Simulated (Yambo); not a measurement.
System: a single layer of P, 4 atoms in the cell; a = 3.28 Å, b = 34.86 Å, c = 4.63 Å, α = 90.00°, β = 90.00°, γ = 90.00°. Starting point: PBEsol, PseudoDojo 0.4.1 SR PBEsol standard, no spin polarisation, no spin-orbit coupling, 4×1×4 k mesh, 599 eV cutoff, fixed occupations (Yambo 5.3.0). Many-body step: G0W0 with frequency dependence of W plasmon pole, bands in the response 60, bands in the self-energy 60, cutoff of the response matrix 8 Ry and cutoff of exchange and Vxc 44 Ry.

In PBEsol the smallest gap over these k points is 0.88 eV, with direct gaps of 0.88 eV at Γ.

### What does G0W0 give?

Over the k points that were corrected, the smallest gap goes from 0.88 eV in PBEsol (direct at Γ) to 2.58 eV in G0W0 (direct at Γ), a change of +1.70 eV (+193 %). The quasiparticle weight (renormalisation factor) lies between 0.78 and 0.79 for the top filled and first empty levels.

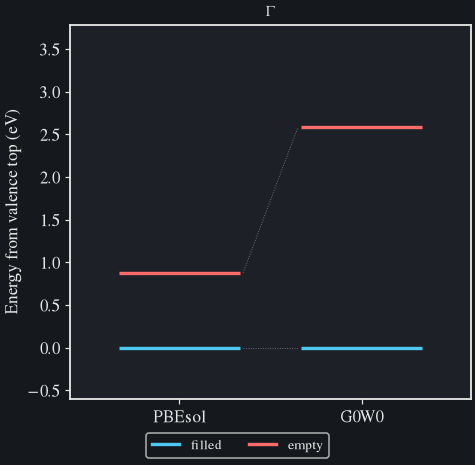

Levels at Γ in PBEsol and in G0W0, each set counted from its own valence top. Only the states that were corrected are drawn, so degenerate partners can be missing.

| k point | PBEsol direct gap (eV) | G0W0 direct gap (eV) |
| --- | --- | --- |
| Γ | 0.88 | 2.58 |

The k mesh is coarse (spacing up to 0.48 Å⁻¹), so the values aren't converged. Bands, cutoffs and mesh are finite, so these values aren't at the basis limit.

Cost: the Yambo run behind this (4 atoms in its input) took 7 min on one thread of Intel Xeon 6975P-C (Granite Rapids). The host was shared with other jobs. The ground-state run before it isn't counted.
